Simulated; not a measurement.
**Run report: PbTe, phonon calculation**

The run: phonon calculation of PbTe (2 atoms in the cell). Method and program: DFT, r2SCAN, PAW with the program's default frozen-core files, scalar-relativistic; harmonic phonons by finite displacements, no spin polarisation.

The structure derives from an entry of the Crystallography Open Database. It belongs to a series of runs on one base structure; here: zone-centre phonons by PAW under 10 GPa.

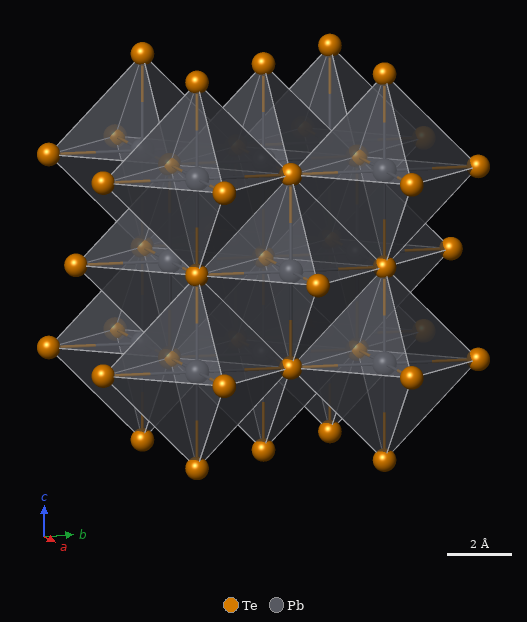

The structure (polyhedral view of the cell 4 times as large as that of the calculation, set on its symmetry axes, seen slightly off an axis; polyhedra are completed across the faces of the cell).

## Key numbers

| quantity | value |
| --- | --- |
| outcome | converged |
| space group (tolerance 0.01 Å) | Fm-3m (225) |
| electrons treated | 30 |
| free energy | −18916.4048 eV |
| Fermi energy | 10.927 eV |
| gap on the k-point mesh | 0.66 eV |
| largest force (length of the vector) | under 0.001 eV/Å |
| hardware | 1 thread of Intel Xeon (Granite Rapids), 64 GiB of memory available, shared host |
| wall time | 11 s |
| peak memory | 0.67 GiB |

## Notes

Spin–orbit coupling is left out, which matters for Pb.

## Input file
```yaml
crystal:
  lattice:
    - [3.09450920707, 3.09450920707, 0.0]
    - [-3.09450920707, 3.09450920707, 0.0]
    - [0.0, 3.09450920707, 3.09450920707]
  atoms:
    - { symbol: Te, position: [0.5, 0.5, 0.0] }
    - { symbol: Pb, position: [0.0, 0.0, 0.0] }
kpoints:
  mp_grid: { grid: [6, 6, 6] }
scf:
  occupations: { method: fixed }
hamiltonian:
  xc: r2scan
  pseudopotentials: { kind: paw }
phonons:
  supercell: [1, 1, 1]
```

Run as:
```bash
dft run input.yaml --threads 1 --pin off --max-ram 3072MiB --backend cpu --events-out ev --progress --plain --runs-dir out
```

## What the program printed
```
Engine: dft, x86_64-unknown-linux-gnu
Pseudopotentials: kind: paw
Pseudopotential: Te, paw, valence charge 16, recommended cutoff 500 eV (meta_gga), Te.paw
Pseudopotential: Pb, paw, valence charge 14, recommended cutoff 500 eV (meta_gga), Pb.paw
Functional definition: r2SCAN
  parameter k0 = 0.174
  parameter k1 = 0.065
  parameter a1 = 4.9479
  exchange = r2scan_x(k0 = k0, k1 = k1, a1 = a1)
  correlation = r2scan_c
Crystal: 2 atoms, lattice volume = 59.266 Å³
Basis set: ecut = 500 eV, 1459 PW (Γ), exchange–correlation on 160×160×160 points (125 copies of the dense FFT grid, shifted against one another)
Bands: 19, of which v1, the nominal top of the filled ones, is band 15 counted from 1 (14 counted from 0)
Symmetry: 48 space group operations
k-points: 16 of 216
Non-local potential: Te, projectors of the file, l = 0: 2, l = 1: 2, l = 2: 2, l = 3: 2
Non-local potential: Pb, projectors of the file, l = 0: 2, l = 1: 2, l = 2: 2, l = 3: 2
PAW form: soft (Blöchl's): semilocal exchange-correlation on the pseudo side does not see the compensation charge
PAW frozen core: Te, regenerated for the run's functional (the file was generated under x = pbe(κ = 0.804, μ = 0.2195149727645171), c = pbe(β = 0.06672455060314922))
PAW frozen core: Pb, regenerated for the run's functional (the file was generated under x = pbe(κ = 0.804, μ = 0.2195149727645171), c = pbe(β = 0.06672455060314922))
PAW one-centre angular grid: Te, 590 points (default); XC on 160 Gauss nodes
PAW one-centre angular grid: Pb, 590 points (default); XC on 160 Gauss nodes
Initial density: superposition of atomic densities (neutral atoms: chi_scale 0, normalization atom), corrected by the library's trained network
Initial wavefunctions: pseudopotential atomic-orbital guess
Functional: x = r2scan, c = r2scan; τ floored in thin density (d = 2e-4 eV/Å³)
SCF iter   1: F=—  HF=-18916.390041 eV  |F-HF|=—  |Δ(HF+E_count)|=         —  Δρ=5.27e-3  dr2=1.14e-2  dr2_τ=1.20e-3  ethr=1.77e-3  ⟨swp⟩=4.8  Hψ=1321  notcnv=0  defer=24
preconditioner: auto → none  [insulator: Δε(μ)=0.623 eV  Ē_g=15.979 eV  n_scr=14 (ndim 8)  ℏωp=21.6 eV  f_vac=0.005  ε∞_Penn≈2.8]
SCF iter   2: F=—  HF=-18916.404406 eV  |F-HF|=—  |Δ(HF+E_count)|=   1.44e-2  Δρ=1.54e-3  dr2=1.59e-3  dr2_τ=9.28e-5  ethr=3.80e-5  ⟨swp⟩=3.0  Hψ=658  notcnv=0  defer=27
SCF iter   3: F=—  HF=-18916.404677 eV  |F-HF|=—  |Δ(HF+E_count)|=   2.71e-4  Δρ=5.55e-4  dr2=1.05e-4  dr2_τ=1.24e-5  ethr=5.29e-6  ⟨swp⟩=3.1  Hψ=514  notcnv=0  defer=27
SCF iter   4: F=—  HF=-18916.404752 eV  |F-HF|=—  |Δ(HF+E_count)|=   7.52e-5  Δρ=2.09e-4  dr2=1.43e-5  dr2_τ=3.97e-7  ethr=3.50e-7  ⟨swp⟩=2.0  Hψ=560  notcnv=0  defer=27
SCF iter   5: F=—  HF=-18916.404761 eV  |F-HF|=—  |Δ(HF+E_count)|=   9.50e-6  Δρ=5.74e-5  dr2=9.29e-7  dr2_τ=2.67e-8  ethr=4.78e-8  ⟨swp⟩=2.0  Hψ=384  notcnv=0  defer=11
SCF iter   6: F=—  HF=-18916.404767 eV  |F-HF|=—  |Δ(HF+E_count)|=   5.34e-6  Δρ=7.28e-6  dr2=2.27e-8  dr2_τ=6.21e-10  ethr=3.10e-9  ⟨swp⟩=2.8  Hψ=534  notcnv=0  defer=8
SCF iter   7: F=—  HF=-18916.404767 eV  |F-HF|=—  |Δ(HF+E_count)|=   7.87e-9  Δρ=2.41e-6  dr2=3.30e-9  dr2_τ=6.26e-11  ethr=7.56e-11  ⟨swp⟩=2.1  Hψ=540  notcnv=0  defer=8
SCF iter   8: F=—  HF=-18916.404767 eV  |F-HF|=—  |Δ(HF+E_count)|=   1.55e-9  Δρ=5.07e-7  dr2=1.59e-10  dr2_τ=1.84e-12  ethr=1.10e-11  ⟨swp⟩=3.0  Hψ=546  notcnv=0  defer=8
SCF iter   9: F=-18916.404767 eV  HF=-18916.404767 eV  |F-HF|=3.64e-12  |Δ(HF+E_count)|=  3.27e-11  Δρ=4.13e-8  dr2=7.81e-13  dr2_τ=4.78e-14  ethr=1.00e-12  ⟨swp⟩=7.4  Hψ=1606  notcnv=0
SCF 1 converged in 9 iterations: F = -18916.404767 eV  dr2 = 7.81e-13
  greatest PAW one-centre occupation: 0.997 electrons in one spin orbital (limit 2), on the Te atom at site 0 (counted from 0), in its partial waves of l = 2
Initial density: handed on by an earlier stage of this run
Initial wavefunctions: those handed on with the density
iter 1 solved again at ethr=1.00e-12 eV; its pass at ethr=3.10e-3 eV (dr2=8.57e-13 eV) is discarded
SCF iter   1: F=—  HF=-18916.404767 eV  |F-HF|=—  |Δ(HF+E_count)|=         —  Δρ=4.13e-8  dr2=7.82e-13  dr2_τ=4.75e-14  ethr=1.00e-12  ⟨swp⟩=2.2  Hψ=1439  notcnv=0
preconditioner: auto → none  [insulator: Δε(μ)=0.659 eV  Ē_g=15.922 eV  n_scr=14 (ndim 8)  ℏωp=21.6 eV  f_vac=0.005  ε∞_Penn≈2.8]
SCF iter   2: F=-18916.404767 eV  HF=-18916.404767 eV  |F-HF|=7.28e-12  |Δ(HF+E_count)|=  3.64e-12  Δρ=1.88e-8  dr2=1.43e-13  dr2_τ=7.76e-15  ethr=1.00e-12  ⟨swp⟩=3.5  Hψ=842  notcnv=0
SCF 2 converged in 2 iterations: F = -18916.404767 eV  dr2 = 1.43e-13
Symmetry: 8 space group operations
k-points: 30 of 216 (time reversal used)
iter 1 solved again at ethr=9.70e-9 eV; its pass at ethr=3.10e-3 eV (dr2=2.91e-6 eV) is discarded
SCF iter   1: F=—  HF=-18916.404760 eV  |F-HF|=—  |Δ(HF+E_count)|=         —  Δρ=5.20e-5  dr2=1.54e-6  dr2_τ=5.78e-8  ethr=9.70e-9  ⟨swp⟩=3.9  Hψ=3091  notcnv=0  defer=53
SCF iter   2: F=—  HF=-18916.404761 eV  |F-HF|=—  |Δ(HF+E_count)|=   5.68e-7  Δρ=2.72e-5  dr2=2.71e-7  dr2_τ=1.23e-8  ethr=5.12e-9  ⟨swp⟩=3.0  Hψ=1022  notcnv=0  defer=53
SCF iter   3: F=—  HF=-18916.404761 eV  |F-HF|=—  |Δ(HF+E_count)|=   2.00e-7  Δρ=8.46e-6  dr2=3.28e-8  dr2_τ=2.05e-9  ethr=9.03e-10  ⟨swp⟩=3.0  Hψ=1037  notcnv=0  defer=53
SCF iter   4: F=—  HF=-18916.404761 eV  |F-HF|=—  |Δ(HF+E_count)|=   1.64e-8  Δρ=2.03e-6  dr2=2.13e-9  dr2_τ=2.50e-10  ethr=1.09e-10  ⟨swp⟩=2.0  Hψ=1008  notcnv=0  defer=53
SCF iter   5: F=—  HF=-18916.404761 eV  |F-HF|=—  |Δ(HF+E_count)|=   1.12e-9  Δρ=5.73e-7  dr2=8.44e-11  dr2_τ=4.74e-12  ethr=7.09e-12  ⟨swp⟩=2.0  Hψ=880  notcnv=0  defer=53
SCF iter   6: F=-18916.404761 eV  HF=-18916.404761 eV  |F-HF|=0.00e0  |Δ(HF+E_count)|=  1.16e-10  Δρ=8.37e-8  dr2=3.72e-12  dr2_τ=9.78e-14  ethr=1.00e-12  ⟨swp⟩=5.2  Hψ=2905  notcnv=0
SCF 3 converged in 6 iterations: F = -18916.404761 eV  dr2 = 3.72e-12
iter 1 solved again at ethr=3.57e-8 eV; its pass at ethr=3.10e-3 eV (dr2=1.07e-5 eV) is discarded
SCF iter   1: F=—  HF=-18916.404759 eV  |F-HF|=—  |Δ(HF+E_count)|=         —  Δρ=5.23e-5  dr2=1.56e-6  dr2_τ=5.70e-8  ethr=3.57e-8  ⟨swp⟩=3.1  Hψ=3282  notcnv=0  defer=54
SCF iter   2: F=—  HF=-18916.404761 eV  |F-HF|=—  |Δ(HF+E_count)|=   2.13e-6  Δρ=2.71e-5  dr2=2.67e-7  dr2_τ=1.30e-8  ethr=5.20e-9  ⟨swp⟩=2.9  Hψ=1021  notcnv=0  defer=41
SCF iter   3: F=—  HF=-18916.404761 eV  |F-HF|=—  |Δ(HF+E_count)|=   2.00e-7  Δρ=8.56e-6  dr2=3.23e-8  dr2_τ=2.03e-9  ethr=8.88e-10  ⟨swp⟩=3.0  Hψ=1038  notcnv=0  defer=41
SCF iter   4: F=—  HF=-18916.404761 eV  |F-HF|=—  |Δ(HF+E_count)|=   1.85e-8  Δρ=1.98e-6  dr2=2.11e-9  dr2_τ=2.37e-10  ethr=1.08e-10  ⟨swp⟩=2.0  Hψ=1008  notcnv=0  defer=41
SCF iter   5: F=—  HF=-18916.404761 eV  |F-HF|=—  |Δ(HF+E_count)|=  9.46e-10  Δρ=5.68e-7  dr2=8.44e-11  dr2_τ=4.84e-12  ethr=7.04e-12  ⟨swp⟩=2.1  Hψ=895  notcnv=0  defer=41
SCF iter   6: F=-18916.404761 eV  HF=-18916.404761 eV  |F-HF|=1.09e-11  |Δ(HF+E_count)|=  1.09e-10  Δρ=8.75e-8  dr2=3.62e-12  dr2_τ=8.43e-14  ethr=1.00e-12  ⟨swp⟩=5.2  Hψ=2886  notcnv=0
SCF 4 converged in 6 iterations: F = -18916.404761 eV  dr2 = 3.62e-12
SCF converged after 2 iterations
Free energy (F): -18916.404767 eV
Harris-Foulkes:  -18916.404767 eV  (|F-HF|=7.28e-12)
Internal energy: -18916.404767 eV  (E = F + TS)
E sigma→0 (E₀):  -18916.404767 eV
Fermi energy:    10.927064 eV
--- Per-component energies (eV) ---
  E_band       = -284.884718
  E_kinetic    = 472.003602
  E_local      = -2191.246368  (includes V_loc(G=0)·N_el)
  E_nonlocal   = 40.859662
  E_hartree    = 1184.381357
  E_xc         = -325.942526
  E_vxc        = -259.886258  (∫ρ·V_xc dr)
  E_paw        = -15118.956788  (= ΣΔE_a)
  E_vpaw       = -732.708902  (= ΣTr[D̂ρ^β])
  E_aug_tail   = -0.000017  (compensation charges beyond the density's cutoff)
  E_vtau       = 17.330847  (kinetic-family band-sum trace: ∫τ·v_τ [+ j·A + Jᵃ·Aᵃ] dr)
  E_ewald      = -2978.754046
  E_core_change = 1.250358  (= ΣΔE_core)
  E_smearing   = -0.000000  (= −TS)
  E_closure    = 0.000000  (closes the sum)
  Σ components = -18916.404767   (vs F -18916.404767, Δ=0.00e0)
--- Forces (eV/Å), atoms counted from 1 ---
  atom   1  Te     0.00000000    -0.00000000     0.00000000
  atom   2  Pb    -0.00000000    -0.00000000     0.00000000
  max |Σ_I F_I| component: 2.22e-29 eV/Å
--- Band table (eV; the first three rows and the last of 16) ---
  k-point 0: bands = ["-26.7339", "-26.7339", "-26.7219", "-26.7219", "-26.7219", "-6.8792", "-6.8792", "-6.8599", "-6.8599", "-6.8599", "-2.9262", "5.6090", "8.7590", "8.7590", "8.7590", "15.2898", "15.2898", "15.2898", "16.6906"]
  k-point 1: bands = ["-26.7338", "-26.7337", "-26.7220", "-26.7214", "-26.7214", "-6.9054", "-6.8745", "-6.8643", "-6.8499", "-6.8499", "-2.5283", "4.3553", "8.2393", "8.2393", "10.2180", "12.6454", "15.3128", "15.4041", "15.4041"]
  k-point 2: bands = ["-26.7341", "-26.7332", "-26.7223", "-26.7204", "-26.7204", "-6.9754", "-6.8730", "-6.8651", "-6.8280", "-6.8280", "-1.4329", "3.2495", "7.0682", "7.3769", "7.3769", "14.1850", "15.9479", "16.3673", "16.3673"]
  k-point 15: bands = ["-26.7340", "-26.7331", "-26.7212", "-26.7211", "-26.7202", "-6.9620", "-6.8941", "-6.8494", "-6.8448", "-6.8221", "-0.5641", "1.7115", "6.4395", "6.6052", "10.1243", "12.3062", "15.8345", "16.2242", "17.7732"]
--- Phonons: 2 displaced members + reference (amplitude 0.0025 Å, Σ member SCF iterations 12) ---
  symmetry images taken by strict's conditions (phonons.symmetry_images: auto; settled by no image being taken that strict refuses)
  ASR residual: 6.040e-4 → 0.000e0 eV/Å²; symmetrization residual: 5.098e-4 eV/Å²
  largest component of a force at the reference: 2.1e-29 eV/Å
  ASR residual per site (eV/Å²): 6.04e-4 5.95e-4
  Γ frequencies (cm⁻¹): 0.00 0.00 0.00 77.82 77.82 77.82
  density of states and harmonic sums: on the 17×17×20 q-mesh, interpolated from the force constants of a 1×1×1 supercell (no non-analytic term)
  largest difference from the sums on the solved wave vectors: F 7.83e-1 eV, S 1.04e-3 and C_V 2.58e-4 eV/K
  zero-point energy: 0.019815 eV/cell   skipped modes (ω ≤ 0): 3   left out of the sums: 8.65e-5 of the cell's modes: C_V's classical limit lies that fraction below 3 k_B per atom; for a crystal, a wire or a layer, F and S can be off by more, and a phonons.interpolated_qmesh denser along its periods is the remedy for the sampling
```
